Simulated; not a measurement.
## Bi2S3 (Bismuthinite): band gap by G0W0 on HSE06

How far does one-shot GW move the HSE06 gap of Bi2S3 (Bismuthinite)?

Calculated with the unnamed code; HSE06, then G0W0 on it, plane waves, PAW.

**What was measured.**

- Gap 1.3 eV: band gap, approximate experimental value from earlier reports; bulk crystal (pristine material, literature) (quoted in “Thermoelectric Performance of n-Type Magnetic Element Doped Bi2S3”, 2022, pmc:9096796).

In doubt: masses and optical values from hybrid runs of this build are listed as unsure (step 3), which bears on the screening that GW takes from such a start.

## (1) The structure

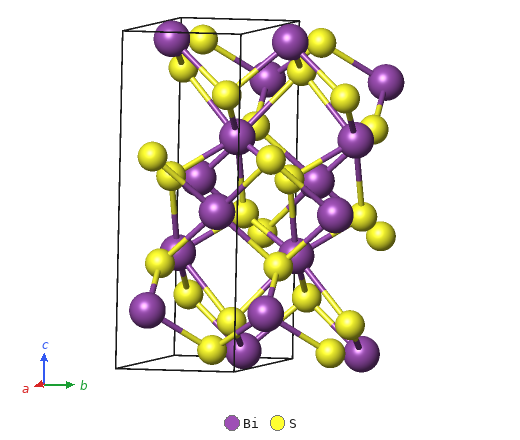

The cell as given, slightly off an axis (bismuth purple, sulfur yellow). 1×2×1 cells are drawn.

The cell and positions come from the Crystallography Open Database and are kept as given unless a step says otherwise. Spin-orbit coupling is left out unless a step names it. The default PAW set here is soft_2. Its files were made with PBE.

## (2) The starting point: HSE06

HSE06 mixes in a quarter of exact exchange at short range.

This step: DFT, HSE06, plane waves, PAW.

input.yaml reads:

```yaml
crystal:
  lattice:
    - [11.316, 0.0, 0.0]
    - [0.0, 3.9709, 0.0]
    - [0.0, 0.0, 11.178]
  atoms:
    - { symbol: Bi, position: [0.48339, 0.25, 0.32581] }
    - { symbol: Bi, position: [0.01661, 0.75, 0.82581] }
    - { symbol: Bi, position: [0.98339, 0.25, 0.17419] }
    - { symbol: Bi, position: [0.51661, 0.75, 0.67419] }
    - { symbol: Bi, position: [0.34069, 0.75, 0.03429] }
    - { symbol: Bi, position: [0.15931, 0.25, 0.53429] }
    - { symbol: Bi, position: [0.84069, 0.75, 0.46571] }
    - { symbol: Bi, position: [0.65931, 0.25, 0.96571] }
    - { symbol: S, position: [0.2854, 0.25, 0.1941] }
    - { symbol: S, position: [0.2146, 0.75, 0.6941] }
    - { symbol: S, position: [0.7854, 0.25, 0.3059] }
    - { symbol: S, position: [0.7146, 0.75, 0.8059] }
    - { symbol: S, position: [0.55, 0.75, 0.1284] }
    - { symbol: S, position: [0.95, 0.25, 0.6284] }
    - { symbol: S, position: [0.05, 0.75, 0.3716] }
    - { symbol: S, position: [0.45, 0.25, 0.8716] }
    - { symbol: S, position: [0.3756, 0.75, 0.4423] }
    - { symbol: S, position: [0.1244, 0.25, 0.9423] }
    - { symbol: S, position: [0.8756, 0.75, 0.0577] }
    - { symbol: S, position: [0.6244, 0.25, 0.5577] }
kpoints:
  mp_grid: { grid: [2, 4, 2] }
  band_path:
    path:
      - [0.0, 0.0, 0.0]
      - [0.5, 0.0, 0.0]
      - [0.5, 0.5, 0.0]
      - [0.0, 0.5, 0.0]
      - [0.0, 0.0, 0.5]
      - [0.5, 0.0, 0.5]
      - [0.5, 0.5, 0.5]
      - [0.0, 0.5, 0.5]
      - [0.35, 0.0, 0.0]
      - [0.0, 0.0, 0.15]
      - [0.0, 0.0, 0.2]
    npoints: 1
hamiltonian:
  xc: hse06
scf:
  occupations: { method: fixed }
  n_extra_bands: 10
output:
  eigenvalues: true
```

The run is started by

```console
dft run input.yaml --threads 16 --pin off --max-ram 82944MiB --backend cuda --events-out ev --progress --plain --runs-dir out --devices 1 --max-vram 78GiB
```

Numbers of over 12 decimals in the logs are rounded to 6 here.

Log:

```text
scf.n_extra_bands = 10 over 96 filled bands (N_el = 192.0): the run solves 106 bands
GPUs: using 1 of 1 available (devices: 1).
Engine: dft, aarch64-unknown-linux-gnu
Pseudopotentials: kind: paw
Pseudopotential: Bi, paw, valence charge 15, recommended cutoff 420 eV (normal), Bi.paw
Pseudopotential: S, paw, valence charge 6, recommended cutoff 420 eV (normal), S.paw
Functional definition: HSE06
  parameter a = 0.25
  parameter omega = 0.11/bohr
  exchange = pbe_x - a*pbe_x_sr(omega) + a*exact_x_sr(omega)
  correlation = pbe_c
davidson cushion auto → on  (no smearing: the cushion is to keep the highest requested band from converging to the state above it; pin scf.eigensolver.cushion to override)
[...]
Crystal: 20 atoms, lattice volume = 502.280 Å³
Basis set: ecut = 420 eV, 9841 PW (Γ)
Bands: 106, of which v1, the nominal top of the filled ones, is band 96 counted from 1 (95 counted from 0)
Symmetry: 8 space group operations
Space group: Pnma (ITA 62), of the structure as read, at distance tolerance 7.9e-5 Å
k-points: 12 of 16
Non-local potential: Bi, projectors of the file, l = 0: 2, l = 1: 2, l = 2: 2, l = 3: 2
Non-local potential: S, projectors of the file, l = 0: 2, l = 1: 2, l = 2: 2
PAW form: soft (Blöchl's): semilocal exchange-correlation on the pseudo side does not see the compensation charge
PAW frozen core: Bi, regenerated for the run's functional, and the local potential with it (the file was generated under x = pbe(κ = 0.804, μ = 0.219515), c = pbe(β = 0.066725))
PAW frozen core: S, regenerated for the run's functional, and the local potential with it (the file was generated under x = pbe(κ = 0.804, μ = 0.219515), c = pbe(β = 0.066725))
PAW one-centre angular grid: Bi, 590 points (default); XC on 64 Gauss nodes
PAW one-centre angular grid: S, 110 points (default); XC on 64 Gauss nodes
Initial density: superposition of atomic densities (neutral atoms: chi_scale 0, normalization atom), corrected by the library's trained network
Initial wavefunctions: pseudopotential atomic-orbital guess
[...]
Functional: x = pbe(κ = 0.804, μ = 0.219515), c = pbe(β = 0.066725), warm-up for x = pbe(κ = 0.804, μ = 0.219515) + 0.25 (exact − pbe) at short range (hse, ω = 0.207870 Å⁻¹), c = pbe(β = 0.066725); HSE06 as pw.x's `hse` composes it (authors' and Libxc's form: `xc: wpbeh`)
SCF iter   1: F=—  HF=-110004.157881 eV  |F-HF|=—  |Δ(HF+E_count)|=         —  Δρ=1.46e-3  dr2=1.20e-2  ethr=1.77e-3  ⟨swp⟩=7.6  Hψ=5730  notcnv=0
preconditioner: auto → none  [insulator: Δε(μ)=1.451 eV  Ē_g=15.126 eV  n_scr=114 (ndim 8)  ℏωp=23.0 eV  f_vac=0.012]
SCF iter   2: F=—  HF=-110004.175595 eV  |F-HF|=—  |Δ(HF+E_count)|=   1.77e-2  Δρ=9.49e-4  dr2=1.36e-2  ethr=6.24e-6  ⟨swp⟩=7.3  Hψ=5373  notcnv=0  defer=2
[...]
SCF iter   4: F=-110004.174900 eV  HF=-110004.174680 eV  |F-HF|=2.20e-4  |Δ(HF+E_count)|=   3.92e-4  Δρ=2.47e-4  dr2=2.11e-4  ethr=9.65e-8  ⟨swp⟩=3.8  Hψ=6435  notcnv=0
eigensolver tolerance schedule calibrated: the retry pair's looser diagonalisation under-reported the residual by θ = 0.12 (0.11/decade); ethr = c·dr2/N_el runs at the constant in force after the calibration composes with the one it found (an armed cap, an earlier calibration), c = 8.7e-2
SCF 1 stopped early in 4 iterations: F = -110004.174900 eV  dr2 = 2.11e-4
  greatest PAW one-centre occupation: 0.990 electrons in one spin orbital (limit 2), on the Bi atom at site 7 (counted from 0), in its partial waves of l = 2
[...]
Exchange kernel: α = 0.2500, screened, ω = 0.2079 Å⁻¹, Wigner–Seitz truncation, v(0) = 1042.3605 eV·Å³, q-mesh 2×4×2, nearest image of the exchange supercell L = 15.88 Å, pair-density grid 50×20×50, without the augmentation charges, whose exchange is taken in its separable form by FFT convolution over the k-point mesh (sized by the pseudopotential files, 80×27×75 at the most), smooth part of the exact exchange by density-matrix convolution in up to 12.47 GiB of GPU memory as planned if the GPU has room (build and FFT work areas not counted)
Frozen-core exchange: fock
[...]
hybrid outer 1: dexx = +7.962e-2 eV, tail = 3.81e-4 eV
[...]
SCF 3 converged in 5 iterations: F = -110039.709450 eV  dr2 = 3.74e-8
hybrid outer 2: dexx = +8.778e-6 eV, tail = 1.20e-7 eV, Δε = 2.62e-3 eV (about 7.81e-5 eV left of the loop's levels)
[...]
E_hartree    = 4731.766434
  E_xc         = -1910.130879
  E_vxc        = -1766.345284  (∫ρ·V_xc dr)
  E_exx        = -413.864032  (= α·E_x^exact, valence–valence)
  E_paw        = -92603.630029  (= ΣΔE_a)
  E_vpaw       = -2265.396118  (= ΣTr[D̂ρ^β])
  E_aug_tail   = -0.003394  (compensation charges beyond the density's cutoff)
  E_ewald      = -14031.142649
  E_core_change = 0.091432  (= ΣΔE_core)
  E_smearing   = -0.000000  (= −TS)
  E_closure    = -0.000000  (closes the sum)
  Σ components = -110039.709448   (vs F -110039.709448, Δ=0.00e0)
--- Band table (eV; the first three rows and the last of 12) ---
  k-point 0: bands = ["-17.1923", "-17.1921", "-17.1852", "-17.1848", "-17.1711", "-17.1707", "-17.1705", "-17.1691", "-17.1665", "-17.1664", "-17.1638", "-17.1624", "-17.1508", "-17.1504", "-17.1478", "-17.1468", "-17.1444", "-17.1437", "-17.1423", "-17.1415", "-17.1382", "-17.1332", "-17.1294", "-17.1273", "-17.1224", "-17.1223", "-17.1208", "-17.1198", "-17.1196", "-17.1188", "-17.1129", "-17.1120", "-17.0974", "- [...]
  k-point 1: bands = ["-17.1915", "-17.1915", "-17.1859", "-17.1859", "-17.1712", "-17.1712", "-17.1694", "-17.1694", "-17.1662", "-17.1662", "-17.1632", "-17.1632", "-17.1505", "-17.1505", "-17.1461", "-17.1461", "-17.1443", "-17.1443", "-17.1440", "-17.1440", "-17.1345", "-17.1345", "-17.1281", "-17.1281", "-17.1217", "-17.1217", "-17.1210", "-17.1210", "-17.1189", "-17.1189", "-17.1131", "-17.1131", "-17.0966", "- [...]
  k-point 2: bands = ["-17.1919", "-17.1913", "-17.1846", "-17.1844", "-17.1754", "-17.1730", "-17.1722", "-17.1717", "-17.1645", "-17.1623", "-17.1558", "-17.1542", "-17.1500", "-17.1487", "-17.1422", "-17.1419", "-17.1397", "-17.1392", "-17.1379", "-17.1368", "-17.1305", "-17.1289", "-17.1285", "-17.1281", "-17.1274", "-17.1270", "-17.1251", "-17.1242", "-17.1170", "-17.1155", "-17.1128", "-17.1122", "-17.0946", "- [...]
  k-point 11: bands = ["-17.2024", "-17.2024", "-17.2024", "-17.2024", "-17.1831", "-17.1831", "-17.1831", "-17.1831", "-17.1509", "-17.1509", "-17.1509", "-17.1509", "-17.1376", "-17.1376", "-17.1376", "-17.1376", "-17.1352", "-17.1352", "-17.1352", "-17.1352", "-17.1287", "-17.1287", "-17.1287", "-17.1287", "-17.1168", "-17.1168", "-17.1168", "-17.1168", "-17.1113", "-17.1113", "-17.1113", "-17.1113", "-17.0979", " [...]
```

The job ended after 33 s (1 × NVIDIA GB200 (shared by 2 runs) with 16 threads of Arm Neoverse V2, shared host; peak memory 3.4 GiB; 5 min of CPU time).

The column dr2 measures how far the density is from self-consistency, as an energy; F and HF (Harris–Foulkes) agree once it is small.

This step gave:

```
gap                     : 2.046 eV
valence top at          : k = (0.350, 0.000, 0.000)
conduction bottom at    : k = (0.000, 0.000, 0.150)
least direct gap        : 2.074 eV
exact-exchange fraction : 0.25
```

Over mesh and listed points the gap is 2.046 eV, from k = (0.350, 0.000, 0.000) to k = (0.000, 0.000, 0.150). The least direct gap found is 2.074 eV, at k = (0.000, 0.000, 0.200). On the 2×4×2 mesh alone the same run gives 2.074 eV, so that mesh misses an edge of HSE06: 2.074 − 2.046 = +0.028 eV.

## (3) One-shot GW

G0W0 replaces the xc potential by a self-energy built once from the orbitals of the start. Levels are corrected in the window of bands that the input names, at points of the mesh.

This step: G0W0 on HSE06, plane waves, PAW.

input.yaml, as its differences from that of step 2:

```diff
@@ -28,22 +28,12 @@
   mp_grid: { grid: [2, 4, 2] }
-  band_path:
-    path:
-      - [0.0, 0.0, 0.0]
-      - [0.5, 0.0, 0.0]
-      - [0.5, 0.5, 0.0]
-      - [0.0, 0.5, 0.0]
-      - [0.0, 0.0, 0.5]
-      - [0.5, 0.0, 0.5]
-      - [0.5, 0.5, 0.5]
-      - [0.0, 0.5, 0.5]
-      - [0.35, 0.0, 0.0]
-      - [0.0, 0.0, 0.15]
-      - [0.0, 0.0, 0.2]
-    npoints: 1
 hamiltonian:
   xc: hse06
+  pseudopotentials: { kind: paw, source: dft }
 scf:
   occupations: { method: fixed }
-  n_extra_bands: 10
-output:
-  eigenvalues: true
+gw:
+  n_empty_bands: 1499
+  ecut_chi: 120.0
+  qp_bands: [v4, c4]
+  qp_kpoints: band_edges
+  screening: { model: contour_deformation }
```

Log:

```text
GPUs: using 1 of 1 available (devices: 1).
[...]
Crystal: 20 atoms, lattice volume = 502.280 Å³
Basis set: ecut = 510 eV, 13143 PW (Γ)
Bands: 154, of which v1, the nominal top of the filled ones, is band 128 counted from 1 (127 counted from 0)
Symmetry: 8 space group operations
[...]
k-points: 12 of 16
[...]
SCF iter   1: F=—  HF=-139419.640177 eV  |F-HF|=—  |Δ(HF+E_count)|=         —  Δρ=3.06e-2  dr2=5.64e0  ethr=1.00e-1  ⟨swp⟩=8.1  Hψ=5082  notcnv=0
[...]
SCF iter   2: F=—  HF=-139419.118474 eV  |F-HF|=—  |Δ(HF+E_count)|=   5.22e-1  Δρ=1.46e-2  dr2=9.69e-1  ethr=2.20e-3  ⟨swp⟩=5.4  Hψ=5234  notcnv=0  defer=2
[...]
SCF iter   7: F=-139418.985923 eV  HF=-139418.985914 eV  |F-HF|=9.20e-6  |Δ(HF+E_count)|=   2.47e-5  Δρ=1.91e-4  dr2=1.00e-4  ethr=2.26e-7  ⟨swp⟩=3.2  Hψ=4547  notcnv=0
SCF 1 stopped early in 7 iterations: F = -139418.985923 eV  dr2 = 1.00e-4
[...]
Frozen-core exchange: fock
SCF iter   1: F=—  HF=-139447.719181 eV  |F-HF|=—  |Δ(HF+E_count)|=         —  Δρ=5.47e-3  dr2=1.31e-1  ethr=3.92e-7  ⟨swp⟩=8.0  Hψ=10230  notcnv=0
[...]
SCF iter   2: F=—  HF=-139447.683790 eV  |F-HF|=—  |Δ(HF+E_count)|=   3.54e-2  Δρ=1.80e-3  dr2=1.56e-2  ethr=3.92e-7  ⟨swp⟩=5.1  Hψ=7972  notcnv=0
[...]
hybrid outer 1: dexx = +6.545e-2 eV, tail = 1.32e-4 eV
[...]
SCF 3 converged in 4 iterations: F = -139447.740725 eV  dr2 = 1.68e-8
[...]
4   132     11.1544    -9.4716    -3.4967   -12.9557  0.7944    11.1418    11.1418  root
     5   125      7.3711   -17.6868     1.8672   -15.7893  0.7585     7.3407     7.3408  root
     5   126      7.3711   -17.6868     1.8672   -15.7893  0.7585     7.3407     7.3408  root
     5   127      7.5989   -17.6300     1.6968   -15.9010  0.7627     7.5668     7.5668  root
     5   128      7.5989   -17.6300     1.6968   -15.9010  0.7627     7.5668     7.5668  root
     5   129     10.6930    -9.5459    -3.3969   -12.9393  0.7972    10.6895    10.6895  root
     5   130     10.6930    -9.5459    -3.3969   -12.9393  0.7972    10.6895    10.6895  root
     5   131     11.0158    -9.3408    -3.4255   -12.7616  0.7955    11.0110    11.0110  root
     5   132     11.0158    -9.3408    -3.4255   -12.7616  0.7955    11.0110    11.0110  root
     6   125      7.7591   -17.4562     1.3212   -16.0986  0.7692     7.7228     7.7228  root
     6   126      7.7591   -17.4562     1.3212   -16.0986  0.7692     7.7228     7.7228  root
     6   127      8.0038   -17.4643     1.5229   -15.9006  0.7652     7.9630     7.9630  root
     6   128      8.0038   -17.4643     1.5229   -15.9006  0.7652     7.9630     7.9630  root
     6   129     10.5063    -9.8818    -3.4541   -13.3424  0.8005    10.5127    10.5127  root
     6   130     10.5063    -9.8818    -3.4541   -13.3424  0.8005    10.5127    10.5127  root
     6   131     10.6634    -9.2054    -3.4383   -12.6316  0.8004    10.6513    10.6513  root
     6   132     10.6634    -9.2054    -3.4383   -12.6316  0.8004    10.6513    10.6513  root
     7   125      7.7596   -17.4945     1.5268   -15.9251  0.7657     7.7170     7.7170  root
     7   126      7.7596   -17.4945     1.5268   -15.9251  0.7657     7.7170     7.7170  root
     7   127      7.7998   -17.6796     1.8218   -15.8314  0.7590     7.7734     7.7734  root
     7   128      7.7998   -17.6796     1.8218   -15.8314  0.7590     7.7734     7.7734  root
     7   129     10.3504    -9.4716    -3.3960   -12.8596  0.8015    10.3424    10.3424  root
     7   130     10.3504    -9.4716    -3.3960   -12.8596  0.8015    10.3424    10.3424  root
     7   131     11.0665    -9.3849    -3.6010   -12.9784  0.7964    11.0590    11.0590  root
     7   132     11.0665    -9.3849    -3.6010   -12.9784  0.7964    11.0590    11.0590  root
     8   125      7.5261   -17.5501     1.7412   -15.7667  0.7612     7.4839     7.4839  root
     8   126      7.5261   -17.5501     1.7412   -15.7667  0.7612     7.4839     7.4839  root
     8   127      7.6580   -17.5482     1.4735   -16.0221  0.7683     7.6054     7.6054  root
     8   128      7.6580   -17.5482     1.4735   -16.0221  0.7683     7.6054     7.6054  root
     8   129     10.3832    -9.1576    -3.3718   -12.5122  0.8020    10.3660    10.3660  root
     8   130     10.3832    -9.1576    -3.3718   -12.5122  0.8020    10.3660    10.3660  root
     8   131     11.5280   -10.0102    -3.5815   -13.6133  0.7905    11.5496    11.5496  root
     8   132     11.5280   -10.0102    -3.5815   -13.6133  0.7905    11.5496    11.5496  root
     9   125      7.6941   -17.5468     1.5518   -15.9550  0.7655     7.6541     7.6541  root
     9   126      7.6941   -17.5468     1.5518   -15.9550  0.7655     7.6541     7.6541  root
     9   127      7.7903   -17.7602     1.5822   -16.1424  0.7649     7.7547     7.7547  root
     9   128      7.7903   -17.7602     1.5822   -16.1424  0.7649     7.7547     7.7547  root
     9   129     11.0272    -9.4841    -3.4543   -12.9294  0.7947    11.0183    11.0183  root
     9   130     11.0272    -9.4841    -3.4543   -12.9294  0.7947    11.0183    11.0183  root
     9   131     11.1118    -9.6017    -3.5266   -13.1361  0.7966    11.1196    11.1196  root
[...]
10   129     11.1848    -9.4991    -3.5188   -13.0037  0.7937    11.1706    11.1706  root
    10   130     11.1848    -9.4991    -3.5188   -13.0037  0.7937    11.1706    11.1706  root
    10   131     11.1848    -9.4991    -3.5188   -13.0037  0.7937    11.1706    11.1706  root
    10   132     11.1848    -9.4991    -3.5188   -13.0037  0.7937    11.1706    11.1706  root
    11   125      7.3250   -17.5059     1.7656   -15.7052  0.7609     7.2898     7.2898  root
    11   126      7.3250   -17.5059     1.7656   -15.7052  0.7609     7.2898     7.2898  root
    11   127      7.3250   -17.5059     1.7656   -15.7052  0.7609     7.2898     7.2898  root
    11   128      7.3250   -17.5059     1.7656   -15.7052  0.7609     7.2898     7.2898  root
    11   129     10.9623    -9.3010    -3.4566   -12.7380  0.7966    10.9428    10.9428  root
    11   130     10.9623    -9.3010    -3.4566   -12.7380  0.7966    10.9428    10.9428  root
    11   131     10.9623    -9.3010    -3.4566   -12.7380  0.7966    10.9428    10.9428  root
    11   132     10.9623    -9.3010    -3.4566   -12.7380  0.7966    10.9428    10.9428  root
```

Elapsed: 9.7 min, on 1 × NVIDIA GB200 (shared by 2 runs) with 16 threads; peak memory 12 GiB; 22 min of CPU time.

Numbers from this step:

```
bands summed                                    : 1627
RPA ε∞ on this mesh (eigenvalues)               : 7.662, 9.969, 9.976
plane waves in the screening matrix             : 1525
q-points in the mesh                            : 16
G0W0 gap over the corrected points              : 2.063 eV
k of the valence top                            : -0.5, 0, 0
k of the conduction bottom                      : 0, 0, 0
starting gap on the mesh                        : 2.079 eV
Z at the valence top                            : 0.7652
Z at the conduction bottom                      : 0.8039
least direct G0W0 gap over the corrected points : 2.144 eV
```

Over all 12 irreducible mesh points the G0W0 gap is 2.063 eV, from k = (-0.500, 0.000, 0.000) to k = Γ. The HSE06 gap of this run on the mesh is 2.079 eV. The two states that bound the G0W0 gap lie that far apart at the start, so the correction of the gap is 2.063 − 2.079 = −0.016 eV. The start of this run differs from the step before in files (soft_2 PAW and hard PAW) and plane-wave cutoff (420 eV and 510 eV).

Labels follow the order of the start: v1 is the top filled band, c1 the lowest empty one; levels that stay degenerate share a row, the window can cut a multiplet, doubted levels are not marked in this list, bands outside the window were not corrected, and the list may be a part of the corrected levels. The levels before and after the correction (eV, zero at the valence-band top of each column):

```csv
,conduction bottom,valence top
HSE06,2.08,0.00
G0W0,2.06,0.00
```

```csv
,level,occupation,energy (eV)
HSE06,Γ v3,2,-0.192
HSE06,Γ v2,2,-0.148
HSE06,Γ v1,2,-0.071
HSE06,Γ c1,0,2.079
HSE06,Γ c2,0,2.486
HSE06,Γ c3,0,2.593
HSE06,(-0.5 0 0) v3,2,-0.245
HSE06,(-0.5 0 0) v2-v1,2,0.000
HSE06,(-0.5 0 0) c1-c2,0,2.503
HSE06,(-0.5 0 0) c3,0,2.660
G0W0,Γ v3,2,-0.187
G0W0,Γ v2,2,-0.140
G0W0,Γ v1,2,-0.080
G0W0,Γ c1,0,2.063
G0W0,Γ c2,0,2.528
G0W0,Γ c3,0,2.634
G0W0,(-0.5 0 0) v3,2,-0.240
G0W0,(-0.5 0 0) v2-v1,2,0.000
G0W0,(-0.5 0 0) c1-c2,0,2.550
G0W0,(-0.5 0 0) c3,0,2.688
```

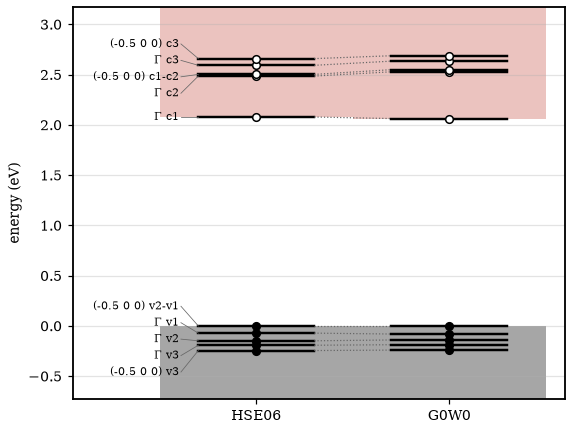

Levels before and after the correction. Shaded: valence and conduction bands. Filled marks are occupied levels, open marks empty ones.

The parts of the quasiparticle energy for the two states that bound the G0W0 gap, in eV on the run's own scale (QP = start + Σx + Σc − Vxc, with Σc at the quasiparticle energy):

```csv
edge,k,band,start,Σx,Σc,Vxc,Z,QP
valence top,"(-0.500, 0.000, 0.000)",127,8.004,−17.464,1.523,−15.901,0.765,7.963
conduction bottom,Γ,129,10.082,−9.216,−3.226,−12.385,0.804,10.026
```

For a hybrid start, Vxc holds its share of exact exchange.

(Continued in part 2 of 2.)

[Paths, hosts, dates, memory and timing lines, banners, echoed tables and standing remarks are left out of the program output.]

[Logs are printed without paths, hosts, clocks, repeated set-up lines and the standing remarks that a program may print on its own settings, such as how far it seeks lower states.]

[Runs of the session that timed out or met a known fault of the program may be left out.]

[Cells called generated may have been cut or substituted from an entry of the Crystallography Open Database or the Materials Project.]

[Hosts, paths, dates, database ids (printed as entryN), source tags and the programs' standing remarks are cut or masked in the printed files.]

[Where an RPA ε∞ is given, it is that of the G0W0 mesh and is not shown converged in it. Names of k-points follow the symmetry that the program found, which can be lower than the space group named. Band edges on a path are those of the sampled points; other points can move an edge, and change direct to indirect where valleys lie close.]

[Hybrid gaps are those of their k-mesh and are not shown converged in it.]
